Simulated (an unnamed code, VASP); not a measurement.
# Cross-check of In2O3 between VASP and the unnamed code, part 2 of 3

Aim: how closely do two programs agree when they are given the same cell, functional and k mesh?

VASP 6.6.1 and the unnamed code.

So far: The starting structure; the unnamed code: band structure, PBE.

### Step 3. VASP: band structure, PBE

Level of this step: PBE; plane waves and PAW (In_d, O) (VASP).

The same cell, functional, mesh and smearing now go to VASP, with its own data sets and cutoff.

Lines of VASP's logs that name or quote its potential files are left out.

Input file INCAR:

```
SYSTEM = In2O3
PREC = Accurate
ENCUT = 460
EDIFF = 1E-06
NELM = 100
ISMEAR = 0
SIGMA = 0.03
LREAL = .FALSE.
ALGO = Normal
GGA = PE
NBANDS = 68
LORBIT = 11
LWAVE = .FALSE.
LCHARG = .FALSE.
KPAR = 16
LASPH = .TRUE.
```

Input file POSCAR:

```
In2O3
1.0
    2.7435000000      1.5839604635      4.8366666667
   -2.7435000000      1.5839604635      4.8366666667
    0.0000000000     -3.1679209270      4.8366666667
In O
4 6
Direct
    0.8570255814      0.8570255814      0.8570255814
    0.6429744186      0.6429744186      0.6429744186
    0.1429744186      0.1429744186      0.1429744186
    0.3570255814      0.3570255814      0.3570255814
    0.0459967389      0.7500000000      0.4540032611
    0.7500000000      0.4540032611      0.0459967389
    0.4540032611      0.0459967389      0.7500000000
    0.9540032611      0.2500000000      0.5459967389
    0.2500000000      0.5459967389      0.9540032611
    0.5459967389      0.9540032611      0.2500000000
```

Input file KPOINTS:

```
Automatic mesh
0
Gamma
6 6 6
0 0 0
```

Input file KPOINTS_OPT:

```
Line mode
8
Line-mode
Reciprocal
  0.00000000   0.00000000   0.00000000 GAMMA
  0.50000000   0.00000000   0.00000000 L

  0.50000000   0.00000000   0.00000000 L
  0.50000000   0.23816651  -0.23816651 B1

  0.76183349   0.50000000   0.23816651 B
  0.50000000   0.50000000   0.50000000 Z

  0.50000000   0.50000000   0.50000000 Z
  0.00000000   0.00000000   0.00000000 GAMMA

  0.00000000   0.00000000   0.00000000 GAMMA
  0.36908326   0.00000000  -0.36908326 X

  0.63091674   0.36908326   0.00000000 Q
  0.50000000   0.50000000   0.00000000 F

  0.50000000   0.50000000   0.00000000 F
  0.63091674   0.63091674   0.23816651 P1

  0.63091674   0.63091674   0.23816651 P1
  0.50000000   0.50000000   0.50000000 Z

  0.50000000   0.00000000   0.00000000 L
  0.76183349   0.36908326   0.36908326 P
```

PAW data sets: In_d and O (PBE family, release 64).

Started as:

```
mpirun -np 16 vasp_std
```

Numbers of over 12 decimals in the logs are rounded to 6 here.

The program printed:

```text
[banner, memory and clock lines left out]
running   16 mpi-ranks, on    1 nodes
 distrk:  each k-point on    1 cores,   16 groups
 distr:  one band on    1 cores,    1 groups

 POSCAR found type information on POSCAR InO
 POSCAR found :  2 types and      10 ions
|                                                                             |
|           W    W    AA    RRRRR   N    N  II  N    N   GGGG   !!!           |
|           W    W   A  A   R    R  NN   N  II  NN   N  G    G  !!!           |
|           W    W  A    A  R    R  N N  N  II  N N  N  G       !!!           |
|           W WW W  AAAAAA  RRRRR   N  N N  II  N  N N  G  GGG   !            |
|           WW  WW  A    A  R   R   N   NN  II  N   NN  G    G                |
|           W    W  A    A  R    R  N    N  II  N    N   GGGG   !!!           |
|                                                                             |
|     For optimal performance we recommend to set                             |
|       NCORE = 2 up to number-of-cores-per-socket                            |
|     NCORE specifies how many cores store one orbital (NPAR=cpu/NCORE).      |
|     This setting can greatly improve the performance of VASP for DFT.       |
|     The default, NCORE=1 might be grossly inefficient on modern             |
|     multi-core architectures or massively parallel machines. Do your        |
|     Unfortunately you need to use the default for GW and RPA                |
|     calculations (for HF NCORE is supported but not extensively tested      |
|     yet).                                                                   |
|                                                                             |

 LDA part: xc-table for (Slater+PW92), standard interpolation
 POSCAR, INCAR and KPOINTS ok, starting setup
 FFT: planning ... GRIDC
 FFT: planning ... GRID_SOFT
 FFT: planning ... GRID
 WAVECAR not read
 entering main loop
       N       E                     dE             d eps       ncg     rms          rms(c)
DAV:   1     0.116951029959E+04    0.11695E+04   -0.35516E+04  4716   0.173E+03
DAV:   2     0.174622915399E+03   -0.99489E+03   -0.90198E+03  4456   0.506E+02
DAV:   3    -0.495242480139E+02   -0.22415E+03   -0.21460E+03  4816   0.214E+02
DAV:   4    -0.649228511450E+02   -0.15399E+02   -0.15222E+02  5256   0.651E+01
DAV:   5    -0.653587419037E+02   -0.43589E+00   -0.43552E+00  5328   0.108E+01    0.237E+01
DAV:   6    -0.552740495393E+02    0.10085E+02   -0.22690E+01  6720   0.502E+01    0.166E+01
DAV:   7    -0.553715081149E+02   -0.97459E-01   -0.30407E+00  4628   0.923E+00    0.426E+00
DAV:   8    -0.553246467253E+02    0.46861E-01   -0.19107E-01  6232   0.232E+00    0.229E+00
DAV:   9    -0.553116885642E+02    0.12958E-01   -0.36573E-02  6408   0.199E+00    0.447E-01
DAV:  10    -0.553109012313E+02    0.78733E-03   -0.11390E-02  5856   0.980E-01    0.992E-02
DAV:  11    -0.553113766871E+02   -0.47546E-03   -0.12316E-03  5708   0.227E-01    0.674E-02
DAV:  12    -0.553114768496E+02   -0.10016E-03   -0.11978E-04  4992   0.838E-02    0.303E-02
DAV:  13    -0.553114743531E+02    0.24965E-05   -0.14879E-05  6136   0.229E-02    0.285E-02
DAV:  14    -0.553114750083E+02   -0.65517E-06   -0.15930E-06  3692   0.896E-03
   1 F= -.55311475E+02 E0= -.55311475E+02  d E =-.231153E-14
 Start KPOINTS_OPT (optional k-point list driver)
k-point batch [1-32\72]
       N       E                     dE             ncg
DAV:   1     0.298393035767E+05   -0.15984E+05     4764
DAV:   2    -0.824636435786E+03   -0.30664E+05     4400
DAV:   3    -0.765313135166E+04   -0.68285E+04     4876
DAV:   4    -0.813721198351E+04   -0.48408E+03     5324
DAV:   5    -0.815109153496E+04   -0.13880E+02     5504
DAV:   6    -0.815187058107E+04   -0.77905E+00     6204
DAV:   7    -0.815188363007E+04   -0.13049E-01     6008
DAV:   8    -0.815188403392E+04   -0.40385E-03     6212
DAV:   9    -0.815188404360E+04   -0.96775E-05     4768
DAV:  10    -0.815188404426E+04   -0.65702E-06     2864
[...]
k-point batch [65-72\72]
       N       E                     dE             ncg
DAV:   1     0.571075854632E+05   -0.81646E+04     1168
DAV:   2     0.493863663555E+05   -0.77212E+04     1104
DAV:   3     0.476471468302E+05   -0.17392E+04     1196
DAV:   4     0.475218972679E+05   -0.12525E+03     1320
DAV:   5     0.475183525922E+05   -0.35447E+01     1376
DAV:   6     0.475181557668E+05   -0.19683E+00     1496
DAV:   7     0.475181512383E+05   -0.45285E-02     1520
DAV:   8     0.475181511358E+05   -0.10252E-03     1520
DAV:   9     0.475181511332E+05   -0.25596E-05     1224
DAV:  10     0.475181511331E+05   -0.15811E-06      688
```

OUTCAR, selected parts (step 3):

```text
ion  position               nearest neighbor table
   1  0.857  0.857  0.857-   8 2.12  10 2.12   9 2.12   6 2.25   5 2.25   7 2.25   2 3.11   3 3.24
                             3 3.24   3 3.24   2 3.61   2 3.61   2 3.61   4 3.99   4 3.99   4 3.99
   2  0.643  0.643  0.643-   9 2.12  10 2.12   8 2.12   6 2.25   5 2.25   7 2.25   1 3.11   4 3.24
                             4 3.24   4 3.24   1 3.61   1 3.61   1 3.61   3 3.99   3 3.99   3 3.99
   3  0.143  0.143  0.143-   5 2.12   7 2.12   6 2.12   8 2.25   9 2.25  10 2.25   4 3.11   1 3.24
                             1 3.24   1 3.24   4 3.61   4 3.61   4 3.61   2 3.99   2 3.99   2 3.99
   4  0.357  0.357  0.357-   6 2.12   7 2.12   5 2.12   8 2.25   9 2.25  10 2.25   3 3.11   2 3.24
                             2 3.24   2 3.24   3 3.61   3 3.61   3 3.61   1 3.99   1 3.99   1 3.99
   5  0.046  0.750  0.454-   3 2.12   4 2.12   1 2.25   2 2.25
   6  0.750  0.454  0.046-   4 2.12   3 2.12   1 2.25   2 2.25
   7  0.454  0.046  0.750-   3 2.12   4 2.12   1 2.25   2 2.25
   8  0.954  0.250  0.546-   1 2.12   2 2.12   3 2.25   4 2.25
   9  0.250  0.546  0.954-   2 2.12   1 2.12   3 2.25   4 2.25
  10  0.546  0.954  0.250-   1 2.12   2 2.12   3 2.25   4 2.25

  LATTYP: Found a trigonal (rhomboedric) cell.
 ALAT       =     5.7817875648
 COS(alpha) =     0.5496857780

 Subroutine GETGRP returns: Found 12 space group operations
 (whereof  6 operations were pure point group operations)

The static configuration has the point symmetry S_6 .
 The point group associated with its full space group is D_3d.

 Found     32 irreducible k-points:

   k-points           NKPTS =     32   k-points in BZ     NKDIM =     32   number of bands    NBANDS=     68

   dimension x,y,z NGX =    40 NGY =   40 NGZ =   40
   dimension x,y,z NGXF=    80 NGYF=   80 NGZF=   80

   ENCUT  =  460.0 eV  33.81 Ry    5.81 a.u.  10.11 10.11 10.11*2*pi/ulx,y,z

   NELECT =      88.0000    total number of electrons

 k-points in reciprocal lattice and weights: Automatic mesh
   0.00000000  0.00000000  0.00000000       0.005
   0.16666667 -0.00000000  0.00000000       0.028
   0.33333333 -0.00000000  0.00000000       0.028
   0.50000000 -0.00000000  0.00000000       0.014
   0.16666667  0.16666667  0.00000000       0.028
   0.33333333  0.16666667 -0.00000000       0.056
   0.50000000  0.16666667  0.00000000       0.056
  -0.33333333  0.16666667 -0.00000000       0.056
  -0.16666667  0.16666667  0.00000000       0.028
[...]
-0.33333333  0.50000000  0.33333333       0.028
   0.50000000  0.50000000  0.50000000       0.005

 average (electrostatic) potential at core
       1 -92.9883       2 -92.9883       3 -92.9883       4 -92.9883       5 -67.7406
       6 -67.7406       7 -67.7406       8 -67.7406       9 -67.7406      10 -67.7406

 E-fermi :   5.7829

 k-point     1 :       0.0000    0.0000    0.0000
  band No.  band energies     occupation
    ...
     40       5.2366      2.00000
     41       5.3695      2.00000
     42       5.3695      2.00000
     43       5.5950      2.00000
     44       5.5950      2.00000
     45       6.9236      0.00000
     46      11.1756      0.00000
     47      11.9262      0.00000
     48      12.9425      0.00000
     49      14.8702      0.00000
    ...

 k-point     2 :       0.1667   -0.0000    0.0000
  band No.  band energies     occupation
    ...
     40       5.1369      2.00000
     41       5.3631      2.00000
     42       5.4311      2.00000
     43       5.4335      2.00000
     44       5.5741      2.00000
     45       7.8002      0.00000
     46      11.4865      0.00000
     47      11.7843      0.00000
     48      12.6594      0.00000
     49      13.8917      0.00000
    ...

 k-point     3 :       0.3333   -0.0000    0.0000
  band No.  band energies     occupation
    ...
     40       5.0009      2.00000
     41       5.0128      2.00000
     42       5.0974      2.00000
     43       5.4914      2.00000
     44       5.6287      2.00000
     45       9.2266      0.00000
     46      11.5508      0.00000
     47      11.6708      0.00000
     48      11.9524      0.00000
     49      13.5163      0.00000
    ...

  Total        6.8004760      6.8004760      6.0141721     -0.0000000     -0.0000000     -0.0000000
  in kB       86.3978997     86.3978997     76.4081564     -0.0000000     -0.0000000     -0.0000000
  external PRESSURE =      83.0679853 kB  Pullay stress =       0.0000000 kB

  energy-cutoff  :      460.00
  volume of cell :      126.11
      direct lattice vectors                 reciprocal lattice vectors
     2.743500000  1.583960463  4.836666667     0.182248952  0.105221482  0.068917988
    -2.743500000  1.583960463  4.836666667    -0.182248952  0.105221482  0.068917988
     0.000000000 -3.167920927  4.836666667     0.000000000 -0.210442963  0.068917988

 POSITION                                       TOTAL-FORCE (eV/Angst)
 -----------------------------------------------------------------------------------
      0.00000      0.00000     12.43544         0.000000     -0.000000      0.148196
      0.00000      0.00000      9.32956         0.000000     -0.000000     -0.148196
      0.00000      0.00000      2.07456         0.000000     -0.000000     -0.148196
      0.00000      0.00000      5.18044         0.000000     -0.000000      0.148196
     -1.93143     -0.17742      6.04583         0.020939      0.036268      0.000000
      0.81207      1.76138      6.04583         0.020939     -0.036268      0.000000
      1.11937     -1.58396      6.04583        -0.041878     -0.000000     -0.000000
      1.93143      0.17742      8.46417        -0.020939     -0.036268      0.000000
     -0.81207     -1.76138      8.46417        -0.020939      0.036268      0.000000
     -1.11937      1.58396      8.46417         0.041878     -0.000000     -0.000000
 -----------------------------------------------------------------------------------
    total drift:                                0.000000     -0.000000     -0.000000

  FREE ENERGIE OF THE ION-ELECTRON SYSTEM (eV)
  ---------------------------------------------------
  free  energy   TOTEN  =       -55.3114750083 eV

  energy  without entropy=      -55.3114750083  energy(sigma->0) =      -55.31147501

 total charge
# of ion       s       p       d       tot
------------------------------------------
    1        0.644   0.658  10.070  11.372
    2        0.644   0.658  10.070  11.372
    3        0.644   0.658  10.070  11.372
    4        0.644   0.658  10.070  11.372
    5        1.572   3.456   0.000   5.028
    6        1.572   3.456   0.000   5.028
    7        1.572   3.456   0.000   5.028
    8        1.572   3.456   0.000   5.028
    9        1.572   3.456   0.000   5.028
   10        1.572   3.456   0.000   5.028
--------------------------------------------------
tot         12.005  23.369  40.281  75.655

[... 3 further parts left out ...]
```

The run ends at a pressure of 8.31 GPa, with forces up to 0.15 eV/Å.

### Step 4. Differences

Known differences besides the PAW data sets themselves: the cutoff is 420 eV in the unnamed code and 460 eV in VASP. Total energies have different zeros and are not compared.

Both answers:

```
                     quantity  unnamed  VASP  difference
               pressure (GPa)    8.47   8.31       +0.16
gap over the path points (eV)   1.298  1.292      +0.005
```

Forces (eV/Å; atoms numbered as in POSCAR):

```
atom        unnamed x, y, z           VASP x, y, z
 In1    0.000, 0.000, 0.159    0.000, 0.000, 0.148
 In2   0.000, 0.000, -0.159   0.000, 0.000, -0.148
 In3   0.000, 0.000, -0.159   0.000, 0.000, -0.148
 In4    0.000, 0.000, 0.159    0.000, 0.000, 0.148
  O5    0.026, 0.045, 0.000    0.021, 0.036, 0.000
  O6   0.026, -0.045, 0.000   0.021, -0.036, 0.000
  O7   -0.052, 0.000, 0.000   -0.042, 0.000, 0.000
  O8  -0.026, -0.045, 0.000  -0.021, -0.036, 0.000
  O9   -0.026, 0.045, 0.000   -0.021, 0.036, 0.000
 O10    0.052, 0.000, 0.000    0.042, 0.000, 0.000
```

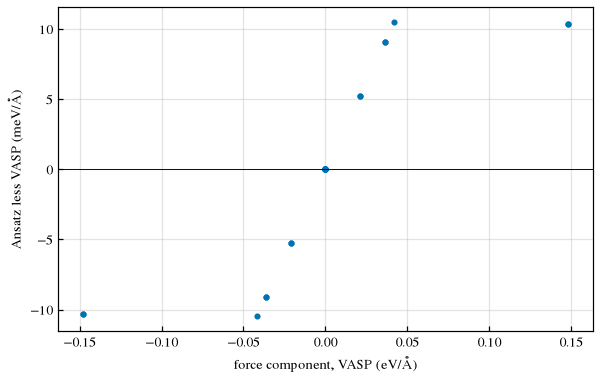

Difference of the force components against their size.

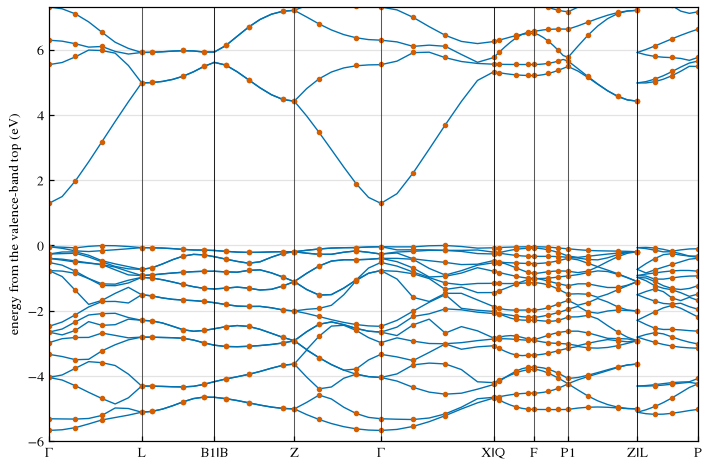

Bands from VASP (lines) and levels from the unnamed code (dots). Dots without a line are higher empty bands that the VASP plot leaves out.

Levels at points of the path, from each program's valence-band top (eV; 4 filled, then empty):

```
k (reciprocal lattice)                                 unnamed                                    VASP
     0.000 0.000 0.000  -0.26 -0.26 -0.04 -0.04 1.30 5.56 6.30  -0.26 -0.26 -0.04 -0.04 1.29 5.54 6.29
     0.143 0.000 0.000  -0.24 -0.20 -0.16 -0.07 1.99 5.80 6.19  -0.24 -0.20 -0.17 -0.07 1.98 5.78 6.19
     0.286 0.000 0.000   -0.50 -0.47 -0.16 0.00 3.19 5.99 6.11   -0.50 -0.47 -0.16 0.00 3.18 5.98 6.10
     0.500 0.000 0.000  -0.73 -0.73 -0.07 -0.07 4.99 4.99 5.93  -0.73 -0.73 -0.07 -0.07 4.98 4.98 5.92
    0.500 0.034 -0.034  -0.68 -0.68 -0.07 -0.07 5.00 5.00 5.93  -0.68 -0.68 -0.07 -0.07 5.00 5.00 5.92
    0.500 0.136 -0.136  -0.32 -0.32 -0.12 -0.12 5.20 5.20 5.98  -0.33 -0.33 -0.12 -0.12 5.19 5.19 5.97
    0.500 0.204 -0.204  -0.29 -0.29 -0.14 -0.14 5.50 5.50 5.94  -0.29 -0.29 -0.14 -0.14 5.49 5.49 5.93
     0.724 0.500 0.276  -0.42 -0.42 -0.18 -0.18 5.54 5.54 6.13  -0.42 -0.42 -0.18 -0.18 5.53 5.53 6.13
     0.650 0.500 0.350  -0.54 -0.54 -0.21 -0.21 5.08 5.08 6.70  -0.54 -0.54 -0.21 -0.21 5.08 5.08 6.70
     0.537 0.500 0.463  -0.24 -0.24 -0.19 -0.19 4.48 4.48 7.19  -0.24 -0.24 -0.19 -0.19 4.48 4.48 7.18
```

The forces differ by 6.0 meV/Å r.m.s., which is 10.5 % of the r.m.s. force of 0.06 eV/Å (both taken over all components). Among the levels compared (up to four filled and three empty ones at each point), filled levels agree within 1 meV and empty ones within 13 meV. The unnamed code's pressure holds a Pulay correction of 0.70 GPa; VASP's holds none.

### Step 5. VASP: band structure, r2SCAN

Levels along a path test the potential and the projectors away from the mesh points.

INCAR, as its differences from that of step 3:

```diff
@@ -9,3 +9,4 @@
 ALGO = Normal
-GGA = PE
+METAGGA = R2SCAN
+LASPH = .TRUE.
 NBANDS = 68
@@ -15,2 +16 @@
 KPAR = 16
-LASPH = .TRUE.
```

POSCAR is that of step 3.

KPOINTS is that of step 3.

KPOINTS_OPT is that of step 3.

Started as:

```
mpirun -np 16 vasp_std
```

The program printed:

```text
[banner, memory and clock lines left out]
running   16 mpi-ranks, on    1 nodes
[...]
[... a notice as in an earlier step ...]

|                                                                             |
|               ----> ADVICE to this user running VASP <----                  |
|                                                                             |
|     You enforced a specific xc type in the INCAR file but a different       |
|     [... a line on the potential file left out ...]
|     I HOPE YOU KNOW WHAT YOU ARE DOING!                                     |
|                                                                             |

 LDA part: xc-table for (None), standard interpolation
 POSCAR, INCAR and KPOINTS ok, starting setup
[...]
entering main loop
       N       E                     dE             d eps       ncg     rms          rms(c)
DAV:   1     0.108773679441E+04    0.10877E+04   -0.36302E+04  4708   0.177E+03
DAV:   2     0.698188486580E+02   -0.10179E+04   -0.92373E+03  4448   0.515E+02
[...]
DAV:  15    -0.144463157915E+03   -0.10238E-05   -0.13530E-06  3312   0.527E-03    0.874E-03
DAV:  16    -0.144463157780E+03    0.13473E-06   -0.20930E-07  2380   0.512E-03
   1 F= -.14446316E+03 E0= -.14446316E+03  d E =-.760873E-14
 Start KPOINTS_OPT (optional k-point list driver)
k-point batch [1-32\72]
       N       E                     dE             ncg
DAV:   1     0.292469599970E+05   -0.16576E+05     4788
DAV:   2    -0.242954261156E+04   -0.31677E+05     4400
DAV:   3    -0.946282471048E+04   -0.70333E+04     4796
DAV:   4    -0.994571427149E+04   -0.48289E+03     5356
[...]
DAV:   8    -0.996088692960E+04   -0.29639E-03     6572
DAV:   9    -0.996088693952E+04   -0.99218E-05     4572
DAV:  10    -0.996088694008E+04   -0.55543E-06     3008
[...]
k-point batch [65-72\72]
       N       E                     dE             ncg
DAV:   1     0.569410627227E+05   -0.83311E+04     1184
DAV:   2     0.489862220762E+05   -0.79548E+04     1104
DAV:   3     0.471952635227E+05   -0.17910E+04     1200
DAV:   4     0.470701199104E+05   -0.12514E+03     1288
[...]
DAV:   8     0.470660917726E+05   -0.81567E-04     1616
DAV:   9     0.470660917697E+05   -0.29043E-05     1128
DAV:  10     0.470660917695E+05   -0.15999E-06      736
```

Parts of OUTCAR (step 5):

```text
  Total        2.1577453      2.1577453      1.8725411      0.0000000      0.0000000      0.0000000
  in kB       27.4134729     27.4134729     23.7900430      0.0000000      0.0000000      0.0000000
  external PRESSURE =      26.2056629 kB  Pullay stress =       0.0000000 kB

 POSITION                                       TOTAL-FORCE (eV/Angst)
 -----------------------------------------------------------------------------------
      0.00000      0.00000     12.43544        -0.000000      0.000000      0.071585
      0.00000      0.00000      9.32956        -0.000000      0.000000     -0.071585
      0.00000      0.00000      2.07456        -0.000000      0.000000     -0.071585
      0.00000      0.00000      5.18044        -0.000000      0.000000      0.071585
     -1.93143     -0.17742      6.04583         0.027530      0.047683      0.000000
      0.81207      1.76138      6.04583         0.027530     -0.047683      0.000000
      1.11937     -1.58396      6.04583        -0.055060      0.000000     -0.000000
      1.93143      0.17742      8.46417        -0.027530     -0.047683      0.000000
     -0.81207     -1.76138      8.46417        -0.027530      0.047683      0.000000
     -1.11937      1.58396      8.46417         0.055060      0.000000      0.000000
 -----------------------------------------------------------------------------------
    total drift:                                0.000000     -0.000000     -0.000000

  FREE ENERGIE OF THE ION-ELECTRON SYSTEM (eV)
  ---------------------------------------------------
  free  energy   TOTEN  =      -144.4631577802 eV

  energy  without entropy=     -144.4631577802  energy(sigma->0) =     -144.46315778

[... 2 parts as in an earlier step ...]

[... 1 further part left out ...]
[key lines of the parts left out:]
E-fermi :   5.3962
```

The run ends at a pressure of 2.62 GPa, with forces up to 0.072 eV/Å.

(Part 2 of 3 ends here.)

[Lines on the potential files, build, host, timing and source positions are cut from VASP's logs without a mark.]

[Logs are printed without paths, hosts, clocks, repeated set-up lines and the standing remarks that a program may print on its own settings, such as how far it seeks lower states.]

[Hosts, paths, dates, database ids (printed as entryN), source tags and the programs' standing remarks are cut or masked in the printed files.]
